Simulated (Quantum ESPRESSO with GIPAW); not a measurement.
# ¹⁵N MAS NMR of CH₉ClN₆ from first principles

CH₉ClN₆, hexagonal, space group P6₃/m (No. 176). GIPAW with PBEsol, as programmed for Quantum ESPRESSO, gave the shielding tensors, after the atoms had been relaxed in the given cell. No reference is used here: the axis counts from the most shielded site, N(1). The spectrum is drawn from the tensors for spinning at 8 kHz in 14.1 T, with lines 1.0 ppm wide; couplings between nuclei are left out.

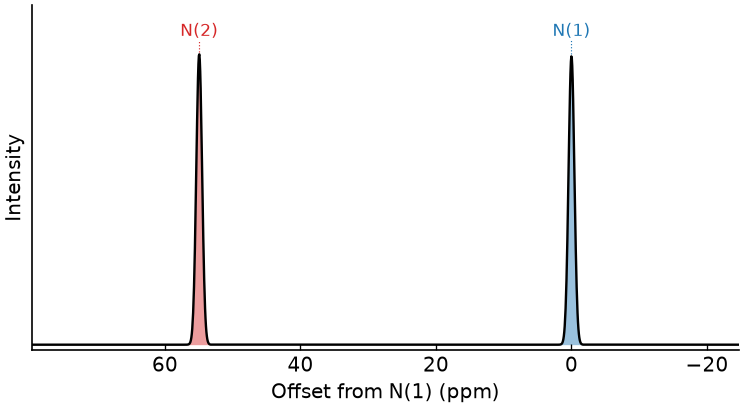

| site | neighbours | atoms in the computed cell | offset (ppm) |
| --- | --- | --- | --- |
| N(2) | one N, one C and one H at 1.04 to 1.40 Å | 6 | 54.9 |
| N(1) | one N and two H at 1.03 to 1.40 Å | 6 | 0.0 |

The areas stand as 1 : 1, as the numbers of atoms on the sites do. N(1) is the most shielded site and therefore stands farthest to the right. The structure is taken as given: this run doesn't tell whether it is the form that the compound takes at room conditions.

Measured cost of this study's runs, whether or not they are used above (PBEsol, H9CN6Cl, 34 atoms, k-mesh 3×3×3, cutoff 55 Ry), all on 4 MPI ranks of Arm Neoverse V1, shared host:

| program | run | wall time |
| --- | --- | --- |
| Quantum ESPRESSO | SCF | 87 s |
| Quantum ESPRESSO's gipaw.x | NMR shieldings | 14 min |

Each time is that of one step. Some steps read the files of earlier runs, which need not all be listed here.

[This study's Quantum ESPRESSO runs used a patched development version (8.0dev).]
